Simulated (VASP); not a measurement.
# Atoms in ZnSnN₂

ZnSnN₂ in the orthorhombic space group Pna2₁, a = 5.836 Å, b = 6.720 Å and c = 5.468 Å. The picture shows the structure after relaxing cell and atoms with PBEsol in VASP.

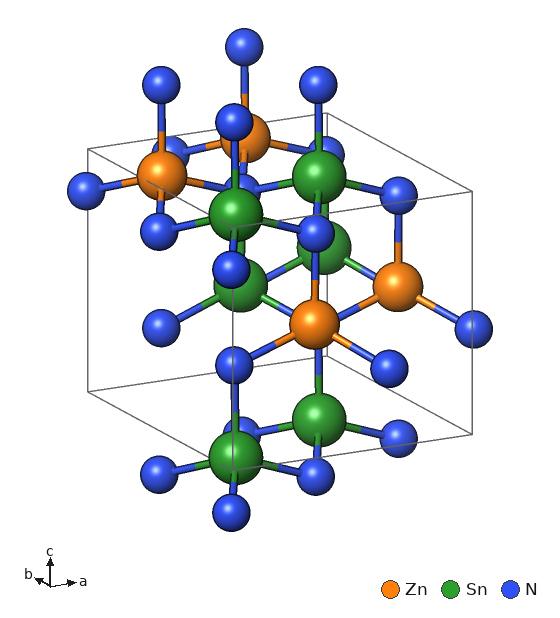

The frame is the conventional cell. Atoms beyond the cell are drawn where they complete the neighbours of those inside.

## Read from the plot

1. By how many N atoms is Zn surrounded, and in which shape?
2. How many N atoms surround each Sn, and how are they arranged?
3. And seen from N: to which atoms is it bound?

## Answers

1. Four N, at the corners of a tetrahedron, 2.04–2.06 Å away.
2. Four N, at the corners of a tetrahedron, 2.06–2.08 Å away.
3. To two Sn and two Zn.

Measured cost: 6.2 min on 8 MPI ranks of AMD EPYC 7R43 (Zen 3), shared host (VASP, cell relaxation, PBEsol, ZnSnN2, 16 atoms, k-mesh 4×3×4, cutoff 520 eV).
